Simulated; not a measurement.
# Sb_Ga (+2) in a 54-atom cell of GaN (F-43m), part 2 of 2

Wanted: the geometry of Sb_Ga at charge +2 in GaN (F-43m), and the states that it brings. We take a cell of 54 host atoms with 1 Ga taken out and 1 Sb put in.

Plane-wave PAW DFT, r2SCAN; relaxation and single points of a defect supercell at fixed charge in a uniform background.

So far: The structure; Relaxing the atoms, r2SCAN.

## 3. Single point

Level of this step: plane-wave PAW DFT, r2SCAN; single point of a charged defect supercell on the structure relaxed with r2SCAN; PAW set soft_1.

This run also reports how far each state near the gap is spread.

File qp2.point/input.yaml:

```yaml
crystal:
  checkpoint: "../qp2.relax.run"
  host: checkpoint
total_charge: 2
basis:
  ecutwfc: 500
  xc_grid: 2
hamiltonian:
  xc: r2scan
  pseudopotentials: { kind: paw, paw: { folder: soft_1 } }
kpoints:
  mp_grid: { grid: [2, 2, 2], shift: [0.5, 0.5, 0.5] }
scf:
  occupations: { method: fixed }
  max_iter: 100
output:
  forces: true
  eigenvalues: true
  charged_corrections:
    epsilon: 6.0
    static_epsilon: 10.56
    defect_position: [0.333333, 0.666667, 0.666667]
  eigenstates: { localisation: true }
  populations: true
  band_densities: [{ bands: [v1, v1] }, { bands: [c1, c1] }]
  write_density: true
  write_potential: true
  volumetric_format: npy
checkpoint:
  read: "../qp2.relax.run"
  write: "../qp2.point.run"
  compress: false
  write_wavefunctions: false
  write_every: 100000
```

The run is started by

```sh
> dft run input.yaml --threads 4 --pin off --max-ram 15073MiB --backend cpu --events-out ev --progress --plain --runs-dir out
```

Numbers of over 12 decimals in the logs are rounded to 6 here.

Log:

```text
[...]
crystal.checkpoint: the structure is that of <dir>, a `relax` run, at its step 4: its result, under r2scan at a charge of 2 e; 54 atoms read, 0 with a starting moment; crystal.structure_sha256 for this input is
[...]
Crystal: 54 atoms, lattice volume = 614.353 Å³
Basis set: ecut = 500 eV, 15593 PW (Γ), exchange–correlation on 144×144×144 points (8 copies of the dense FFT grid, shifted against one another)
Bands: 297, of which v1, the nominal top of the filled ones, is band 243 counted from 1 (242 counted from 0)
Symmetry: 1 space group operations
[...]
k-points: 4 of 8 (time reversal used)
[...]
SCF iter   1: F=—  HF=-115490.410149 eV  |F-HF|=—  |Δ(HF+E_count)|=         —  Δρ=9.60e-7  dr2=5.47e-9  dr2_τ=4.59e-10  ethr=3.56e-12  ⟨swp⟩=3.0  Hψ=2931  notcnv=0
[...]
SCF iter   2: F=-115490.410149 eV  HF=-115490.410149 eV  |F-HF|=1.19e-9  |Δ(HF+E_count)|=   1.86e-9  Δρ=6.13e-7  dr2=2.49e-9  dr2_τ=4.23e-11  ethr=1.13e-12  ⟨swp⟩=6.0  Hψ=5975  notcnv=0
SCF 1 converged in 2 iterations: F = -115490.410149 eV  dr2 = 2.49e-9
[...]
SCF converged after 2 iterations
Free energy (F): -115490.410149 eV
[...]
Internal energy: -115490.410149 eV  (E = F + TS)
E sigma→0 (E₀):  -115490.410149 eV
Fermi energy:    9.637420 eV
[...]
--- Forces (eV/Å), atoms counted from 1 ---
  atom   1  Ga    -0.00256745    -0.00044511    -0.00074039
  atom   2  N     -0.00167658    -0.00012415     0.00225482
  [... 15 atoms left out ...]
  atom  18  N     -0.01263572     0.00345088     0.00990469
  [... 2 atoms left out ...]
  atom  21  Ga     0.00445152    -0.00083872    -0.00175495
  [... 8 atoms left out ...]
  atom  30  N      0.00486702    -0.01249308     0.00350752
  [... 2 atoms left out ...]
  atom  33  Ga     0.00314822    -0.00242867    -0.00405090
  atom  34  N      0.00262732     0.00649396    -0.00816448
  atom  35  Sb    -0.00083716    -0.00634594     0.00052497
  atom  36  N     -0.00122484    -0.00084913    -0.00276891
  [... 10 atoms left out ...]
  atom  47  Ga    -0.00848269    -0.00035298     0.00509297
  [... 3 atoms left out ...]
  atom  51  Ga     0.00390527     0.00004560    -0.00044583
  [... 1 atom left out ...]
  atom  53  Ga    -0.00485370     0.00026922     0.00173030
  [... 1 atom left out ...]
  max |Σ_I F_I| component: 7.25e-4 eV/Å
--- Charged-cell corrections in eV (Makov–Payne, q = +2.000 e, ε = 6.000 of the electrons, 10.560 with the ions) ---
[...]
E_corr1          = +1.630788  (monopole, q²α_M/2εL)
  F Makov-Payne    = n/a  (the rows are of the electrons' constant alone; dft place-levels tells what screens the charge)
[...]
--- Band table (eV) ---
[...]
[... further k-points left out ...]
--- Löwdin populations: 54 sites ---
  site symbol       q [e]
     0     Ga     12.1361
     1      N      5.7886
  [... 15 atoms left out ...]
    17      N      5.8178
  [... 2 atoms left out ...]
    20     Ga     12.1490
  [... 8 atoms left out ...]
    29      N      5.8179
  [... 2 atoms left out ...]
    32     Ga     12.1490
    33      N      5.8179
    34     Sb     13.0516
    35      N      5.8177
  [... 10 atoms left out ...]
    46     Ga     12.1490
  [... 3 atoms left out ...]
    50     Ga     12.1490
  [... 1 atom left out ...]
    52     Ga     12.1491
  [... 1 atom left out ...]
  spilling = 0.001740 (of n_electrons = 486.000000)
--- Band densities, each state counted as filled ---
  window                                       electrons  max residual (eV)  cut levels
  bands: [v1, v1]                               2.000000             2.3e-9           1
  bands: [c1, c1]                               2.000000             9.6e-6           0
```

Elapsed: 53 s, on 4 threads of Arm Neoverse V2, shared host; peak memory 4.3 GiB.

States next to the filling edge at the first k-point, on the run's own zero (eigenstates.tsv). The participation number counts the atoms that a state is spread over, of 54; bands count from 0.

| spin | band | energy (eV) | occupation | participation | largest share on | share |
| --- | --- | --- | --- | --- | --- | --- |
| both | 237 | 8.944 | 2.00 | 28.6 | N52 | 0.05 |
| both | 238 | 8.958 | 2.00 | 25.3 | N38 | 0.09 |
| both | 239 | 9.159 | 2.00 | 34.1 | N38 | 0.05 |
| both | 240 | 9.159 | 2.00 | 34.1 | N38 | 0.05 |
| both | 241 | 9.637 | 2.00 | 30.3 | N40 | 0.06 |
| both | 242 | 9.637 | 2.00 | 30.3 | N2 | 0.06 |
| both | 243 | 12.060 | 0.00 | 22.5 | Sb35 | 0.12 |
| both | 244 | 13.374 | 0.00 | 27.1 | Sb35 | 0.12 |
| both | 245 | 13.902 | 0.00 | 22.7 | Sb35 | 0.14 |
| both | 246 | 13.955 | 0.00 | 21.6 | Sb35 | 0.16 |
| both | 247 | 13.955 | 0.00 | 21.6 | Sb35 | 0.16 |

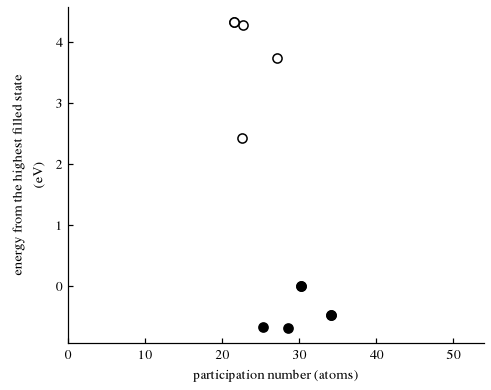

States next to the filling edge at the first k-point: energy against spread. Filled marks are occupied, open marks empty.

Under r2SCAN at the first k-point of a 2×2×2 shifted mesh, the highest filled state is spread over 30 of 54 atoms, and the lowest empty one, 2.42 eV above it, is spread over 23 of 54 atoms.

Löwdin populations of the atoms near the centre, and their excess over far atoms of the same element, which can also hold differences between inequivalent host sites (the log counts sites from 0):

```
atom  distance from the centre (Å)  electrons  excess
Sb35                          0.00     13.052       -
 N34                          1.99      5.818   0.030
 N30                          1.99      5.818   0.030
 N36                          1.99      5.818   0.030
 N18                          1.99      5.818   0.030
Ga47                          3.24     12.149   0.013
Ga51                          3.24     12.149   0.013
Ga33                          3.24     12.149   0.013
```

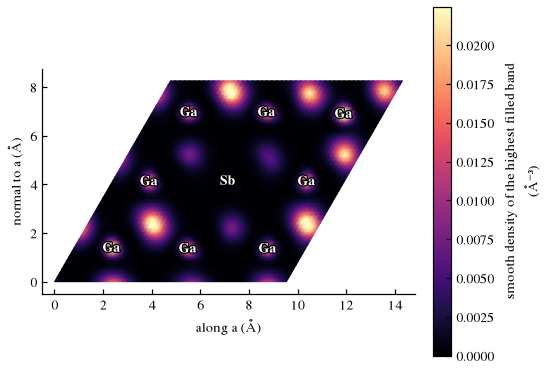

Smooth density of the highest filled band in the ac plane at fractional y = 0.667, through the centre, with atoms of Ga and Sb within 0.45 Å of it.

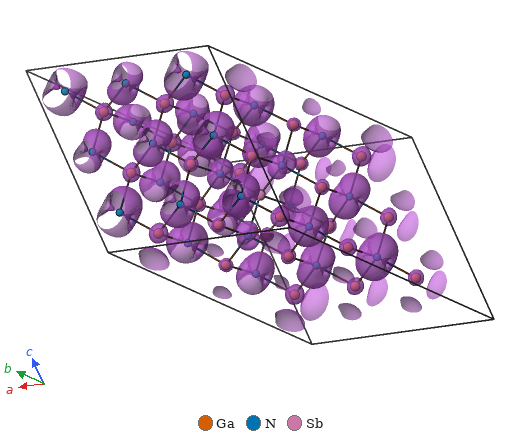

Surface of smooth density of the highest filled band = 0.0071 Å⁻³, which holds about 70 % of the integral of its size.

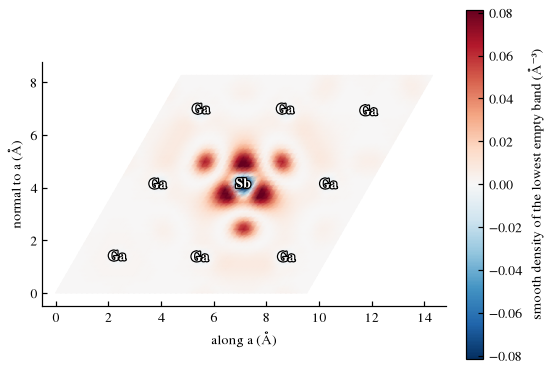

Smooth density of the lowest empty band in the ac plane at fractional y = 0.667, through the centre, with atoms of Ga and Sb within 0.45 Å of it.

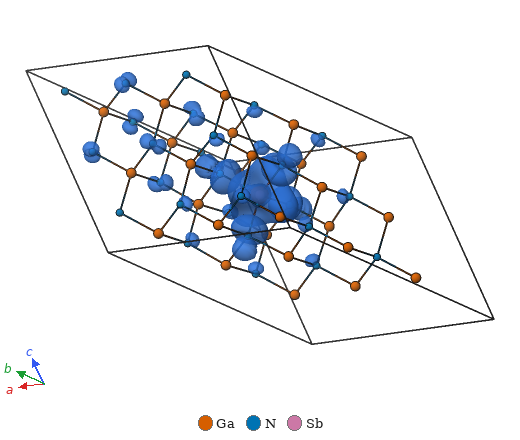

Surfaces of smooth density of the lowest empty band = ±0.018 Å⁻³, which hold about 50 % of the integral of its size. The two colours are the two signs.

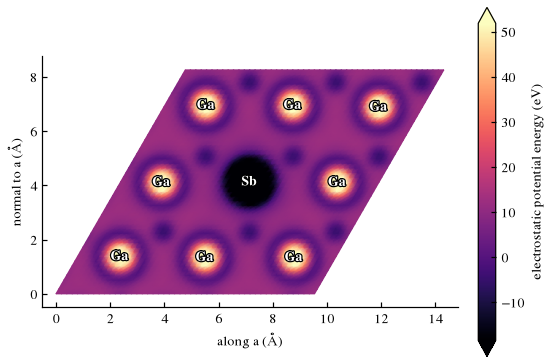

Electrostatic potential energy in the ac plane at fractional y = 0.667, through the centre, with atoms of Ga and Sb within 0.45 Å of it. With pseudopotentials it is smooth inside the atoms' cores, unlike the true potential.

From the caveats of place-levels on the r2SCAN run of this state at a 2×2×2 shifted mesh, each cut to its opening words:

- charge +2: it parts from the run at its places by a charge that spreads by about 1.6 Å along one vector (1.3 Å or more is wide), by its potential at epsilon 6, taken for [...]
- charge +2: its alignment with the host at atomic sites is doubtful: the mean over the far sites moves by -0.1372 eV from their farther parts to their nearer, more than [...]

## 4. What came out

```yaml
charge: +2
total_moment: none, the run has no spin polarisation
energy_gained_in_the_first_finished_relaxation_of_this_state_as_set_up: 1.82 eV, from the randomly displaced start
largest_displacement_from_the_ideal_sites: 0.07 Å
neighbours_of_sb35: N 1.99, N 1.99, N 1.99, N 1.99, Ga 3.24, Ga 3.24, Ga 3.24, Ga 3.24, Ga 3.24, Ga 3.24, Ga 3.24, Ga 3.24, Ga 3.24, Ga 3.24 Å
move_of_sb35_off_its_site: 0.00 Å
highest_filled_state_at_the_first_k_point: spread over 30 of 54 atoms
lowest_empty_state_at_the_first_k_point: 2.42 eV above it, spread over 23 of 54 atoms
```

At charge +2 the cell relaxes by 1.82 eV from its start (a figure that depends in part on that start) in its first finished relaxation; after the last one (r2SCAN) atoms stand up to 0.07 Å from the ideal sites; at the first k-point the highest filled state is spread over 30 of 54 atoms and the lowest empty one lies 2.42 eV above it. place-levels (r2SCAN) holds charge +2 at 0 μB, and puts (+2/+1) at 1.95 eV above the valence top, with a gap of 2.17 eV. The energy fell by 1.816 eV from the randomly displaced start; against the sites as typed, Ga51 ends farthest off, by 0.07 Å. Against a neutral run at the same places, place-levels reads the difference in charge as wide (1.61 Å where it is widest against the cell, wide from 1.35 Å); the carrier so read can be that of either run. Keep in mind: r2SCAN makes the gap too small and tends to spread out bound carriers; spin–orbit coupling, which can matter with heavy atoms, is left out.

[Logs are printed without paths, hosts, clocks, repeated set-up lines and the standing remarks that a program may print on its own settings, such as how far it seeks lower states.]

[Hosts, paths, dates, database ids (printed as entryN), source tags and the programs' standing remarks are cut or masked in the printed files.]

[A defect's name tells the site on which it was built; relaxed atoms can leave that site.]

[For some hosts the program warned that the k-mesh of the response run may be too coarse for force constants and the static dielectric constant; such warnings are not shown here.]
